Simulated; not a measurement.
# Field-gradient calculation, with input and output: Hf

Hf (P-1, 2 atoms in the cell), computed with DFT, PBE, PAW with the program's default frozen-core files, scalar-relativistic, no spin polarisation.

The structure derives from an entry of the Crystallography Open Database. It belongs to a series of runs on one base structure; here: equal xy, yz and zx shear strains of -1 %, PAW files.

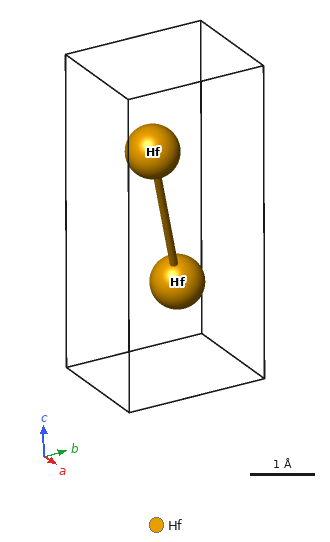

Figure 1. The input geometry (ball-and-stick view of the cell of the calculation, seen slightly off an axis). Near neighbours in the crystal (not all of them lie inside the picture): Hf has 12 Hf at 3.11 to 3.21 Å.

Input file
```yaml
crystal:
  lattice:
    - [3.1966985242, -0.0159834926, -0.0159834926]
    - [-1.6121913728, 2.7764138765, -0.0058503643]
    - [-0.025289, -0.025289, 5.0578]
  atoms:
    - { symbol: Hf, position: [0.3333333333, 0.6666666667, 0.25] }
    - { symbol: Hf, position: [0.6666666667, 0.3333333333, 0.75] }
kpoints:
  mp_grid: { grid: [13, 13, 7] }
scf:
  occupations: { method: fermi_dirac, width: 0.05 }
hamiltonian:
  xc: pbe
  pseudopotentials: { kind: paw }
output:
  forces: true
  stress: true
  eigenvalues: true
  efg: { contact_densities: true }
  write_density: true
  write_potential: true
  elf: true
  volumetric_format: npy
```

Launched with:
```bash
dft run input.yaml --threads 1 --pin off --max-ram 3072MiB --backend cpu --events-out ev --progress --plain --runs-dir out
```

Log
```
Hf: output.efg is read without spin–orbit coupling, which moves field gradients at and beside such atoms by some per cent and up to a factor of two; PAW files take it under magnetization.noncollinear and magnetization.spin_orbit
Engine: dft, x86_64-unknown-linux-gnu
Pseudopotentials: kind: paw
Pseudopotential: Hf, paw, valence charge 26, recommended cutoff 420 eV (normal), Hf.paw
Functional definition: PBE
  parameter kappa = 0.804
  parameter beta = 0.06672455060314922
  exchange = pbe_x(kappa = kappa, mu = beta*pi^2/3)
  correlation = pbe_c(beta = beta)
Crystal: 2 atoms, lattice volume = 44.757 Å³
Basis set: ecut = 420 eV, 873 PW (Γ), exchange–correlation on 48×48×72 points (8 copies of the dense FFT grid, shifted against one another)
Bands: 32, of which v1, the nominal top of the filled ones, is band 26 counted from 1 (25 counted from 0)
Symmetry: 2 space group operations
Space group: P-1 (ITA 2), of the structure as read, at distance tolerance 3.6e-5 Å
k-points: 592 of 1183
Non-local potential: Hf, projectors of the file, l = 0: 3, l = 1: 2, l = 2: 2, l = 3: 3
PAW form: soft (Blöchl's): semilocal exchange-correlation on the pseudo side does not see the compensation charge
PAW one-centre angular grid: Hf, 590 points (default); XC on 64 Gauss nodes
Initial density: superposition of atomic densities (neutral atoms: chi_scale 0, normalization atom), corrected by the library's trained network
Initial wavefunctions: pseudopotential atomic-orbital guess
Functional: x = pbe(κ = 0.804, μ = 0.2195149727645171), c = pbe(β = 0.06672455060314922)
SCF iter   1: F=—  HF=-31442.726602 eV  |F-HF|=—  |Δ(HF+E_count)|=         —  Δρ=3.11e-3  dr2=2.30e-3  ethr=1.77e-3  ⟨swp⟩=4.7  Hψ=62776  notcnv=0
preconditioner: auto → Kerker (q_TF=auto, 2.797 Å⁻¹)  [metal: Δε(μ)=0.004 eV  Ē_g=17.562 eV  σ=0.050 eV  W_gap=0.02  n_scr=22 (ndim 8)  ℏωp=38.5 eV  f_vac=0.000  D(μ)=1.57/eV (n_scr^D=10)]
SCF iter   2: F=—  HF=-31442.726869 eV  |F-HF|=—  |Δ(HF+E_count)|=   2.67e-4  Δρ=1.96e-3  dr2=1.01e-3  ethr=4.42e-6  ⟨swp⟩=2.0  Hψ=28032  notcnv=0
SCF iter   3: F=—  HF=-31442.727065 eV  |F-HF|=—  |Δ(HF+E_count)|=   1.96e-4  Δρ=3.40e-4  dr2=4.74e-5  ethr=1.94e-6  ⟨swp⟩=3.0  Hψ=34477  notcnv=0
SCF iter   4: F=—  HF=-31442.727053 eV  |F-HF|=—  |Δ(HF+E_count)|=   1.15e-5  Δρ=1.98e-4  dr2=1.01e-5  ethr=9.12e-8  ⟨swp⟩=2.0  Hψ=34326  notcnv=0
SCF iter   5: F=—  HF=-31442.727052 eV  |F-HF|=—  |Δ(HF+E_count)|=   1.60e-6  Δρ=5.15e-5  dr2=6.13e-7  ethr=1.94e-8  ⟨swp⟩=2.0  Hψ=29619  notcnv=0
SCF iter   6: F=-31442.727052 eV  HF=-31442.727052 eV  |F-HF|=1.86e-9  |Δ(HF+E_count)|=   4.69e-7  Δρ=1.39e-5  dr2=4.95e-8  ethr=1.92e-10  ⟨swp⟩=10.8  Hψ=171992  notcnv=0
SCF 1 converged in 6 iterations: F = -31442.727052 eV  dr2 = 4.95e-8
  Residual-converged pass: ⟨swp⟩=1.0  Hψ=21317  notcnv=0  max |occ|·‖R‖ = 7.1e-9 eV (tolerance 1.0e-8 eV)  dr2=4.95e-8  dr2_onsite=6.43e-8  max |Δocc| = 1.4e-10
  greatest PAW one-centre occupation: 0.998 electrons in one spin orbital (limit 2), on the Hf atom at site 1 (counted from 0), in its partial waves of l = 0
SCF converged after 6 iterations
Free energy (F): -31442.727052 eV
Harris-Foulkes:  -31442.727052 eV  (|F-HF|=1.86e-9)
Internal energy: -31442.714061 eV  (E = F + TS)
E sigma→0 (E₀):  -31442.720556 eV
Entropy (-TS):   -0.012992 eV (-6.496 meV/atom)
Fermi energy:    19.898937 eV
--- Per-component energies (eV) ---
  E_band       = 72.050457
  E_kinetic    = 848.480512
  E_local      = -10144.497677  (includes V_loc(G=0)·N_el)
  E_nonlocal   = -2488.670728
  E_hartree    = 4772.797892
  E_xc         = -600.342255
  E_vxc        = -532.535321  (∫ρ·V_xc dr)
  E_paw        = -13855.675745  (= ΣΔE_a)
  E_vpaw       = 2843.694866  (= ΣTr[D̂ρ^β])
  E_aug_tail   = -0.000002  (compensation charges beyond the density's cutoff)
  E_ewald      = -9974.806058
  E_smearing   = -0.012992  (= −TS)
  E_closure    = -0.000000  (closes the sum)
  Σ components = -31442.727052   (vs F -31442.727052, Δ=0.00e0)
--- Forces (eV/Å), atoms counted from 1 ---
  atom   1  Hf     0.02873519     0.00033878     0.00192480
  atom   2  Hf    -0.02873519    -0.00033878    -0.00192480
  max |Σ_I F_I| component: 0.00e0 eV/Å
--- Stress (GPa, compression-positive) ---
        0.821686       0.712414       0.521032
        0.712415       0.832212       0.520906
        0.521032       0.520906       0.720123
  P = ⅓ Tr σ = 0.7913 GPa (7.913 kbar)
--- PAW observables at the nuclei: V_zz in 10²¹ V/m², potentials from the cell's mean, atoms counted from 1 ---
  atom   1  Hf V_zz =    +9.191816   η = 0.0359   by run symmetry: allowed
            electrostatic potential = -14183.513441 V   contact ρ = 7528685.872842 e/Å³
  atom   2  Hf V_zz =    +9.191816   η = 0.0359   by run symmetry: allowed
            electrostatic potential = -14183.513441 V   contact ρ = 7528685.872842 e/Å³
--- Band table (eV; the first three rows and the last of 592) ---
  k-point 0: bands = ["-42.0160", "-41.9446", "-11.1597", "-10.4225", "-10.4119", "-10.2945", "-10.2934", "-10.2800", "8.0160", "8.0500", "8.0506", "8.0520", "8.0521", "8.0522", "8.0576", "8.0630", "8.0638", "8.0710", "8.0898", "8.0907", "8.1322", "8.1357", "12.5223", "16.1871", "20.5331", "20.9791", "21.1640", "21.3462", "21.8085", "21.9754", "22.5076", "22.5661"]
  k-point 1: bands = ["-42.0125", "-41.9482", "-11.1194", "-10.4163", "-10.4056", "-10.3364", "-10.3008", "-10.2894", "8.0167", "8.0402", "8.0415", "8.0528", "8.0528", "8.0572", "8.0581", "8.0644", "8.0655", "8.0725", "8.0933", "8.0941", "8.1323", "8.1355", "12.7097", "16.0857", "20.2810", "20.8824", "21.0401", "21.2028", "21.6575", "21.8229", "22.8039", "22.8685"]
  k-point 2: bands = ["-42.0026", "-41.9581", "-11.0049", "-10.4635", "-10.3987", "-10.3881", "-10.3186", "-10.3077", "8.0193", "8.0340", "8.0353", "8.0432", "8.0466", "8.0477", "8.0584", "8.0730", "8.0781", "8.0791", "8.0973", "8.0980", "8.1328", "8.1351", "13.2453", "15.6926", "19.9087", "20.7408", "20.7691", "20.9586", "21.3237", "21.4868", "23.4862", "23.5545"]
  k-point 591: bands = ["-41.9576", "-41.9326", "-10.9945", "-10.8528", "-10.7454", "-10.5984", "-10.4718", "-10.4106", "8.0211", "8.0298", "8.0411", "8.0514", "8.0595", "8.0626", "8.0721", "8.0744", "8.0799", "8.0808", "8.0891", "8.1045", "8.1059", "8.1080", "16.2697", "17.4197", "18.0174", "18.9547", "20.6537", "20.9257", "21.3512", "24.7949", "25.3990", "25.4757"]
```

File rho_z.tsv
```
# z_ang	rho[e/angstrom^3]
# format = dft-planar-average/11
# lattice	3.196698524	-0.015983493	-0.015983493
# lattice	-1.612191373	2.776413876	-0.005850364
# lattice	-0.025289000	-0.025289000	5.057800000
# sites	2
# site	72	-0.015550324	1.839292504	1.255221926
# site	72	1.574768475	0.895848880	3.780744217
0.000000	1.901990e-1
0.140498	1.985583e-1
0.280996	2.326578e-1
0.421494	3.236184e-1
0.561992	5.297697e-1
0.702490	9.211440e-1
0.842988	1.523068e0
0.983486	2.241239e0
1.123984	2.847611e0
1.264482	3.087291e0
1.404980	2.847612e0
1.545478	2.241242e0
1.685975	1.523073e0
1.826473	9.211496e-1
1.966971	5.297732e-1
2.107469	3.236190e-1
2.247967	2.326559e-1
2.388465	1.985547e-1
2.528963	1.901949e-1
2.669461	1.985547e-1
2.809959	2.326559e-1
2.950457	3.236190e-1
3.090955	5.297732e-1
3.231453	9.211496e-1
3.371951	1.523073e0
3.512449	2.241242e0
3.652947	2.847612e0
3.793445	3.087291e0
3.933943	2.847611e0
4.074441	2.241239e0
4.214939	1.523068e0
4.355437	9.211440e-1
4.495935	5.297697e-1
4.636433	3.236184e-1
4.776931	2.326578e-1
4.917428	1.985583e-1
```

File v_z.tsv
```
# z_ang	v_es[eV]	v_tot[eV]
# format = dft-planar-average/11
# xc	pbe
# density_cutoff_ev	1680
# datasets	Hf=:simpson_from_first_knot:soft
# lattice	3.196698524	-0.015983493	-0.015983493
# lattice	-1.612191373	2.776413876	-0.005850364
# lattice	-0.025289000	-0.025289000	5.057800000
# sites	2
# site	72	-0.015550324	1.839292504	1.255221926
# site	72	1.574768475	0.895848880	3.780744217
0.000000	1.918200e1	9.781123e0
0.140498	1.883885e1	9.411096e0
0.280996	1.778632e1	8.148899e0
0.421494	1.594484e1	5.817861e0
0.561992	1.348467e1	2.636965e0
0.702490	1.090380e1	-8.065353e-1
0.842988	8.741657e0	-3.923125e0
0.983486	7.285716e0	-6.326387e0
1.123984	6.503133e0	-7.813789e0
1.264482	6.264130e0	-8.316072e0
1.404980	6.503177e0	-7.813813e0
1.545478	7.285799e0	-6.326433e0
1.685975	8.741766e0	-3.923191e0
1.826473	1.090391e1	-8.066148e-1
1.966971	1.348477e1	2.636884e0
2.107469	1.594492e1	5.817800e0
2.247967	1.778638e1	8.148875e0
2.388465	1.883889e1	9.411136e0
2.528963	1.918203e1	9.781206e0
2.669461	1.883889e1	9.411136e0
2.809959	1.778638e1	8.148875e0
2.950457	1.594492e1	5.817800e0
3.090955	1.348477e1	2.636884e0
3.231453	1.090391e1	-8.066148e-1
3.371951	8.741766e0	-3.923191e0
3.512449	7.285799e0	-6.326433e0
3.652947	6.503177e0	-7.813813e0
3.793445	6.264130e0	-8.316072e0
3.933943	6.503133e0	-7.813789e0
4.074441	7.285716e0	-6.326387e0
4.214939	8.741657e0	-3.923125e0
4.355437	1.090380e1	-8.065353e-1
4.495935	1.348467e1	2.636965e0
4.636433	1.594484e1	5.817861e0
4.776931	1.778632e1	8.148899e0
4.917428	1.883885e1	9.411096e0
```

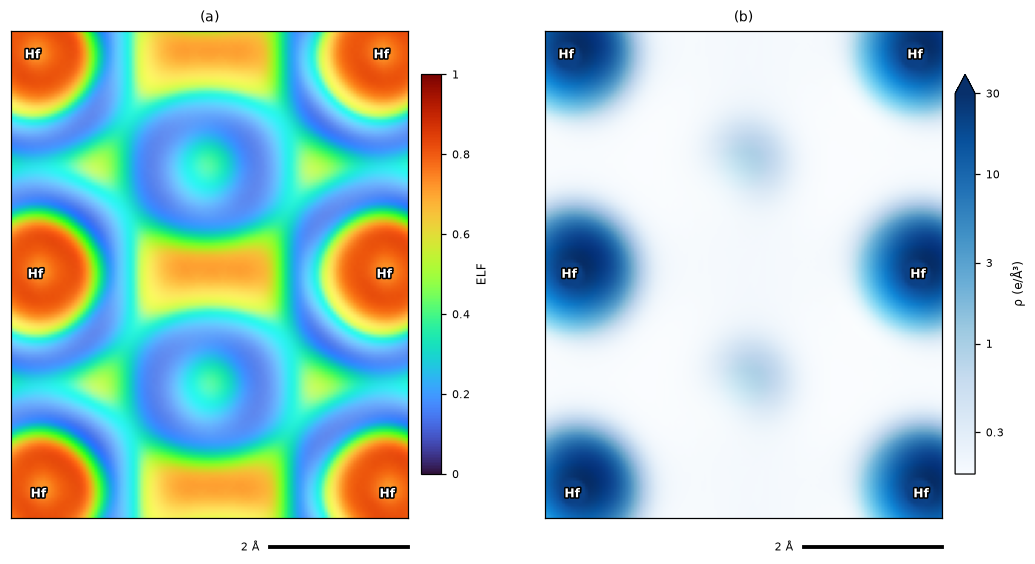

Figure 2. (a) electron localisation function; (b) valence pseudo-density on the (11̄0) plane of the conventional cell. Hf–Hf (3.18 Å): ρ is about 0.19 e/Å³ halfway; the ELF is about 0.30 at the midpoint (no shared electron pair). Away from the nuclei the density in this plane falls to 0.17 e/Å³ at its lowest. The strong features right at Hf lie inside the PAW spheres (semicore, d or f shells) and say nothing about bonding. In a PAW calculation such maps are meaningful between the atoms, not at the nuclei.

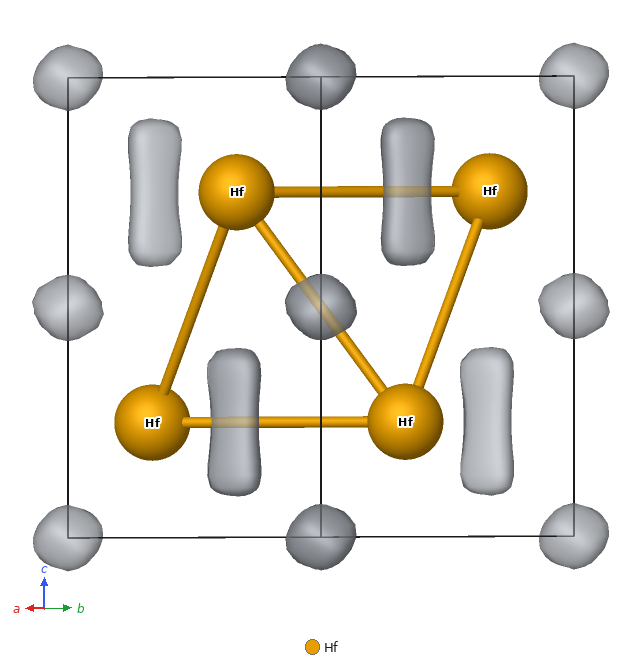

Figure 3. Isosurface of the ELF at 0.65 (grey), seen along [110]. Core shells and regions of very low density are left out. Sticks mark near contacts. The outline is the cell set on symmetry axes. Values along the shortest contacts: Hf–Hf (3.11 Å): the ELF is about 0.20 at the midpoint; no localised pair between them. Hf–Hf (3.15 Å): the ELF is about 0.25 at the midpoint (no shared electron pair).

Results in brief

| quantity | value |
| --- | --- |
| outcome | converged |
| space group (tolerance 0.01 Å) | P-1 (2) |
| electrons treated | 52 |
| free energy | −31442.7271 eV |
| Fermi energy | 19.899 eV |
| pressure | 0.79 GPa |
| field gradient V_zz (10²¹ V/m²) | Hf 9.19, Hf 9.19 |
| largest force (length of the vector) | 0.029 eV/Å |
| hardware | 1 thread of Intel Xeon (Granite Rapids), 64 GiB of memory available, shared host |
| wall time | 24 s |
| peak memory | 0.85 GiB |

Remarks

The program warns: the field gradients leave out spin–orbit coupling. Spin–orbit coupling is left out, which matters for Hf.
